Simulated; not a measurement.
Single-point calculation, with input and output: InSe

The run: single-point calculation of InSe (8 atoms in the cell). Method and program: DFT, PBE, plane waves, PAW, no spin polarisation.

The structure derives from an entry of the Crystallography Open Database. Figures and captions count atoms from 1; the log counts them from 0 in places.

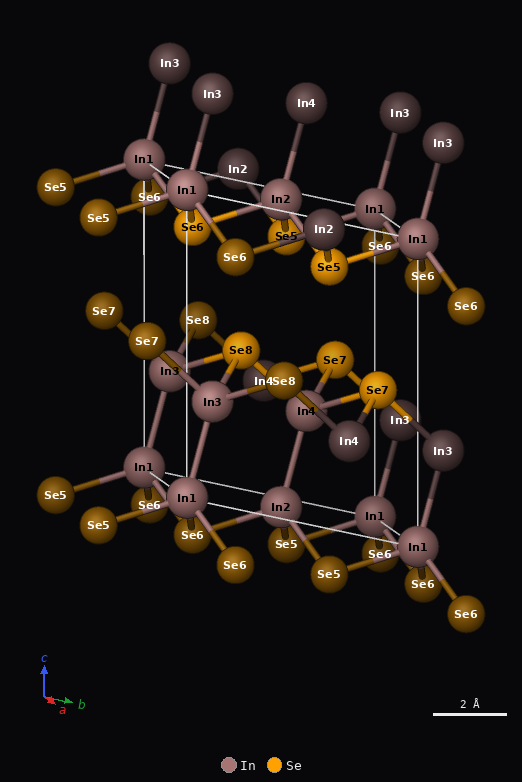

*The structure (ball-and-stick view of the cell of the calculation, seen slightly off an axis; neighbours outside the cell are drawn fainter; atoms are numbered from 1 in the order of the input).*

Near neighbours in the crystal (not all of them lie inside the picture): In has 1 In at 2.78 Å and 3 Se at 2.64 Å; Se has 3 In at 2.64 Å.

Input file:
```yaml
crystal:
  lattice:
    - [4.0087743031, 0.0, 0.0]
    - [0.0, 6.9434007691, 0.0]
    - [0.0, -2.314466923, 8.4291937287]
  atoms:
    - { symbol: In, position: [0.0, 0.0011929032, 0.0035787097] }
    - { symbol: In, position: [0.5, 0.5011929032, 0.0035787097] }
    - { symbol: In, position: [0.0, 0.1109978604, 0.3329935812] }
    - { symbol: In, position: [0.5, 0.6109978604, 0.3329935812] }
    - { symbol: Se, position: [0.0, 0.6173495419, 0.8520486256] }
    - { symbol: Se, position: [0.5, 0.1173495419, 0.8520486256] }
    - { symbol: Se, position: [0.0, 0.8281596945, 0.4844790835] }
    - { symbol: Se, position: [0.5, 0.3281596945, 0.4844790835] }
kpoints:
  mp_grid: { grid: [6, 5, 3] }
hamiltonian:
  xc: pbe
scf:
  occupations: { method: gaussian, width: 0.01 }
output:
  forces: true
  eigenvalues: true
  stress: true
```

Launched with:
```bash
dft run input.yaml --threads 1 --pin off --max-ram 2560MiB --backend cpu --events-out ev --progress --plain --runs-dir out
```

Output:
```
Engine: dft, x86_64-unknown-linux-gnu
Pseudopotentials: kind: paw
Pseudopotential: In, paw, valence charge 13, recommended cutoff 420 eV (normal), In.paw
Pseudopotential: Se, paw, valence charge 16, recommended cutoff 420 eV (normal), Se.paw
Functional definition: PBE
  parameter kappa = 0.804
  parameter beta = 0.06672455060314922
  exchange = pbe_x(kappa = kappa, mu = beta*pi^2/3)
  correlation = pbe_c(beta = beta)
Crystal: 8 atoms, lattice volume = 234.623 Å³
Basis set: ecut = 420 eV, 4593 PW (Γ), exchange–correlation on 54×96×120 points (8 copies of the dense FFT grid, shifted against one another)
Bands: 70, of which v1, the nominal top of the filled ones, is band 58 counted from 1 (57 counted from 0)
Symmetry: 4 space group operations
Space group: R3m (ITA 160), of the structure as read, at distance tolerance 6.2e-5 Å
k-points: 32 of 90 (time reversal used)
Non-local potential: In, projectors of the file, l = 0: 2, l = 1: 2, l = 2: 2, l = 3: 2
Non-local potential: Se, projectors of the file, l = 0: 2, l = 1: 2, l = 2: 3, l = 3: 1
PAW form: soft (Blöchl's): semilocal exchange-correlation on the pseudo side does not see the compensation charge
PAW one-centre angular grid: In, 590 points (default); XC on 64 Gauss nodes
PAW one-centre angular grid: Se, 590 points (default); XC on 64 Gauss nodes
Initial density: superposition of atomic densities (neutral atoms: chi_scale 0, normalization atom), corrected by the library's trained network
Initial wavefunctions: pseudopotential atomic-orbital guess
Functional: x = pbe(κ = 0.804, μ = 0.2195149727645171), c = pbe(β = 0.06672455060314922)
SCF iter   1: F=—  HF=-44271.759610 eV  |F-HF|=—  |Δ(HF+E_count)|=         —  Δρ=1.63e-3  dr2=1.68e-2  ethr=1.77e-3  ⟨swp⟩=6.2  Hψ=8712  notcnv=0  defer=1
preconditioner: auto → Resta (q_TF=auto, 2.426 Å⁻¹)  ε∞=3.3  [insulator: Δε(μ)=1.132 eV  Ē_g=13.977 eV  σ=0.010 eV  W_gap=1.00  n_scr=56 (ndim 8)  ℏωp=21.1 eV  f_vac=0.089  D(μ)=0.00/eV (n_scr^D=0)  ε∞_Penn≈3.3]
SCF iter   2: F=—  HF=-44271.754893 eV  |F-HF|=—  |Δ(HF+E_count)|=   4.72e-3  Δρ=6.38e-4  dr2=9.15e-4  ethr=1.45e-5  ⟨swp⟩=2.8  Hψ=3951  notcnv=0  defer=245
SCF iter   3: F=—  HF=-44271.755122 eV  |F-HF|=—  |Δ(HF+E_count)|=   2.29e-4  Δρ=3.33e-4  dr2=2.46e-4  ethr=7.88e-7  ⟨swp⟩=2.6  Hψ=2980  notcnv=0  defer=149
automatic band count: iteration 3 solves 67 bands in place of 70: the levels show a gap, and the empty bands left out lie too high to hold charge; the band table lists the bands solved (type scf.n_extra_bands for more)
SCF iter   4: F=—  HF=-44271.755319 eV  |F-HF|=—  |Δ(HF+E_count)|=   1.97e-4  Δρ=5.49e-5  dr2=8.57e-6  ethr=2.12e-7  ⟨swp⟩=2.0  Hψ=2695  notcnv=0  defer=149
SCF iter   5: F=—  HF=-44271.755390 eV  |F-HF|=—  |Δ(HF+E_count)|=   7.10e-5  Δρ=1.48e-5  dr2=9.11e-7  ethr=7.39e-9  ⟨swp⟩=2.0  Hψ=3851  notcnv=0  defer=149
SCF iter   6: F=—  HF=-44271.755391 eV  |F-HF|=—  |Δ(HF+E_count)|=   8.88e-7  Δρ=6.62e-6  dr2=1.12e-7  ethr=8.62e-11  ⟨swp⟩=9.3  Hψ=9601  notcnv=0
SCF iter   7: F=-44271.755391 eV  HF=-44271.755391 eV  |F-HF|=1.54e-8  |Δ(HF+E_count)|=   7.97e-8  Δρ=1.93e-6  dr2=7.92e-9  ethr=8.62e-11  ⟨swp⟩=4.0  Hψ=7819  notcnv=0
SCF 1 converged in 7 iterations: F = -44271.755391 eV  dr2 = 7.92e-9
  greatest PAW one-centre occupation: 1.000 electrons in one spin orbital (limit 2), on the Se atom at site 7 (counted from 0), in its partial waves of l = 2
```

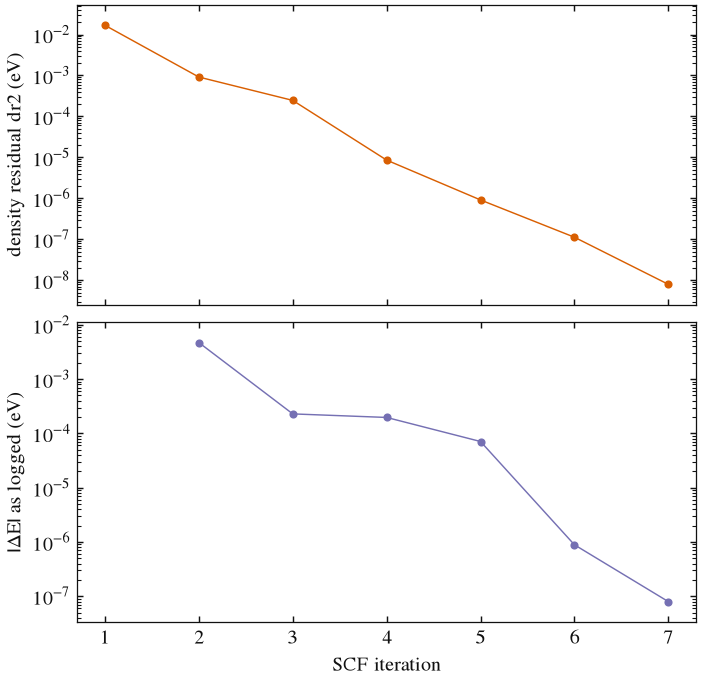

*Convergence of the self-consistent field: density residual dr2 and size of the energy change against the SCF iteration.*

The residual falls at every step.

```
SCF converged after 7 iterations
Free energy (F): -44271.755391 eV
Harris-Foulkes:  -44271.755391 eV  (|F-HF|=1.54e-8)
Internal energy: -44271.755391 eV  (E = F + TS)
E sigma→0 (E₀):  -44271.755391 eV
Fermi energy:    7.606454 eV
--- Per-component energies (eV) ---
  E_band       = -1829.737922
  E_kinetic    = 1446.504055
  E_local      = -15838.392747  (includes V_loc(G=0)·N_el)
  E_nonlocal   = -914.209089
  E_hartree    = 7302.205109
  E_xc         = -1277.994136
  E_vxc        = -789.736906  (∫ρ·V_xc dr)
  E_paw        = -24265.362317  (= ΣΔE_a)
  E_vpaw       = -338.313290  (= ΣTr[D̂ρ^β])
  E_aug_tail   = -0.002303  (compensation charges beyond the density's cutoff)
  E_ewald      = -10724.503963
  E_smearing   = -0.000000  (= −TS)
  E_closure    = -0.000000  (closes the sum)
  Σ components = -44271.755391   (vs F -44271.755391, Δ=0.00e0)
--- Forces (eV/Å), atoms counted from 1 ---
  atom   1  In    -0.00000000    -0.00070256     0.04683886
  atom   2  In    -0.00000000    -0.00070256     0.04683886
  atom   3  In     0.00000000    -0.00035806    -0.04446428
  atom   4  In     0.00000000    -0.00035806    -0.04446428
  atom   5  Se     0.00000000     0.00111412    -0.17221929
  atom   6  Se     0.00000000     0.00111412    -0.17221929
  atom   7  Se     0.00000000    -0.00005280     0.16984707
  atom   8  Se     0.00000000    -0.00005280     0.16984707
  max |Σ_I F_I| component: 4.73e-6 eV/Å
--- Stress (GPa, compression-positive) ---
        2.663386       0.000000       0.000000
        0.000000       2.623207       0.003403
        0.000000       0.003403       2.447624
  P = ⅓ Tr σ = 2.5781 GPa (25.781 kbar)
--- Band table (eV; the first three rows and the last of 32) ---
  k-point 0: bands = ["-40.2124", "-40.2124", "-40.2124", "-40.2121", "-40.2104", "-40.2104", "-40.2104", "-40.2101", "-40.1847", "-40.1847", "-40.1842", "-40.1842", "-40.1838", "-40.1837", "-40.1831", "-40.1831", "-40.1739", "-40.1738", "-40.1732", "-40.1731", "-7.7028", "-7.6029", "-7.5824", "-7.5192", "-7.3867", "-7.3867", "-7.3852", "-7.3188", "-7.2984", "-7.2984", "-7.2900", "-7.2899", "-7.2233", "-7.2198", "-7.1758", "-7.1134", "-7.1063", "-7.1061", "-7.0871", "-6.9378", "-6.2804", "-5.8844", "-4.9538", "-4.9460", "0.8698", "0.8952", "1.5318", "3.8292", "3.9977", "4.6143", "4.7632", "5.2127", "5.6984", "5.7264", "5.9512", "5.9516", "6.0335", "6.0339", "8.4467", "8.9270", "9.2040", "9.3460", "10.5818", "10.8621", "11.5721", "11.5779", "11.5779"]
  k-point 1: bands = ["-40.2124", "-40.2124", "-40.2124", "-40.2121", "-40.2104", "-40.2104", "-40.2104", "-40.2101", "-40.1847", "-40.1847", "-40.1842", "-40.1842", "-40.1838", "-40.1837", "-40.1831", "-40.1831", "-40.1739", "-40.1738", "-40.1732", "-40.1731", "-7.7080", "-7.5969", "-7.5823", "-7.5200", "-7.3869", "-7.3868", "-7.3849", "-7.3189", "-7.2984", "-7.2984", "-7.2900", "-7.2899", "-7.2234", "-7.2198", "-7.1749", "-7.1136", "-7.1062", "-7.1060", "-7.0928", "-6.9376", "-6.1926", "-5.9786", "-5.0227", "-4.8764", "0.8257", "1.1257", "1.6153", "3.1566", "3.7995", "4.8610", "4.8836", "5.0953", "5.5139", "5.8908", "5.8912", "6.0989", "6.0994", "6.6855", "8.1750", "8.6031", "9.0367", "9.4060", "10.8062", "11.2095", "11.5180", "11.5180", "11.8440"]
  k-point 2: bands = ["-40.2124", "-40.2124", "-40.2123", "-40.2121", "-40.2104", "-40.2104", "-40.2104", "-40.2101", "-40.1847", "-40.1847", "-40.1842", "-40.1842", "-40.1837", "-40.1837", "-40.1831", "-40.1831", "-40.1739", "-40.1738", "-40.1732", "-40.1731", "-7.6856", "-7.5823", "-7.5812", "-7.5205", "-7.4256", "-7.3852", "-7.3845", "-7.3400", "-7.3162", "-7.2929", "-7.2912", "-7.2846", "-7.2303", "-7.2275", "-7.1730", "-7.1342", "-7.1130", "-7.1070", "-7.0462", "-6.9457", "-6.1653", "-5.7939", "-5.1365", "-5.0109", "0.9765", "1.0285", "1.7686", "3.6313", "3.6824", "4.8029", "4.8541", "5.2027", "5.2820", "5.6767", "5.7973", "5.9530", "5.9591", "6.1255", "8.5976", "9.1148", "9.1453", "9.8658", "10.7719", "11.0310", "11.0692", "11.6373", "11.6899"]
  k-point 31: bands = ["-40.2123", "-40.2123", "-40.2121", "-40.2121", "-40.2104", "-40.2104", "-40.2101", "-40.2101", "-40.1847", "-40.1847", "-40.1842", "-40.1842", "-40.1837", "-40.1837", "-40.1832", "-40.1832", "-40.1738", "-40.1738", "-40.1731", "-40.1731", "-7.7030", "-7.7030", "-7.5999", "-7.5999", "-7.5195", "-7.5195", "-7.3867", "-7.3867", "-7.3172", "-7.3172", "-7.2250", "-7.2250", "-7.2218", "-7.2218", "-7.1738", "-7.1738", "-7.1144", "-7.1144", "-6.9381", "-6.9381", "-4.9953", "-4.9953", "-4.9055", "-4.9055", "0.8905", "0.8905", "1.5639", "1.5639", "3.8433", "3.8433", "4.6526", "4.6526", "4.8619", "4.8619", "5.0966", "5.0966", "5.6946", "5.6946", "8.6189", "8.6189", "9.0881", "9.0881", "10.6929", "10.6929", "11.0317", "11.0317", "11.5439"]
```

Summary:

- outcome: converged
- space group (tolerance 0.01 Å): R3m (160)
- electrons treated: 116
- free energy: −44271.7554 eV
- Fermi energy: 7.606 eV
- gap on the k-point mesh: 1.14 eV
- pressure: 2.58 GPa
- largest force (length of the vector): 0.172 eV/Å
- hardware: 1 thread of Intel Xeon (Granite Rapids), 32 GiB of memory available, shared host
- wall time: 20 s
- peak memory: 0.7 GiB

Notes:

Settings chosen away from the usual ones: hamiltonian.xc set to pbe (from pbesol); kpoints.mp_grid.grid set to [6, 5, 3] (from [8, 6, 4]); basis.ecutwfc removed. These settings are looser than, or depart from, a standard set-up, so the numbers are not reference values for this system.
